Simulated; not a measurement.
# The crystal structure of Cr₂FeS₄

Daubreelite (Cr₂FeS₄) (space group Fd3̄m, No. 227), a = 9.696 Å. Cell and atoms were relaxed with PBEsol.

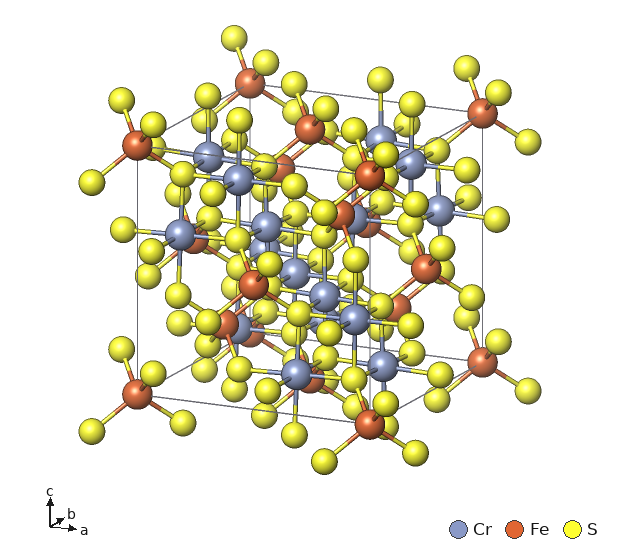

Thin lines mark the conventional cell. Atoms beyond the cell are drawn where they complete the neighbours of those inside.

**How many S atoms surround each Cr, and how are they arranged?** Six S, at the corners of an octahedron, 2.36 Å away.

**How many S atoms surround each Fe, and how are they arranged?** Four S, at the corners of a regular tetrahedron, 2.22 Å away.

**And seen from S: to which atoms is it bound?** To three Cr and one Fe.

Cost of the run (cell relaxation, PBEsol, spin-polarised, Cr2FeS4, 14 atoms, k-mesh 6×6×6, cutoff 420 eV): 4.5 s of wall time on 1 × NVIDIA GB200 (shared by up to 2 runs) with 16 threads of Arm Neoverse V2, shared host.
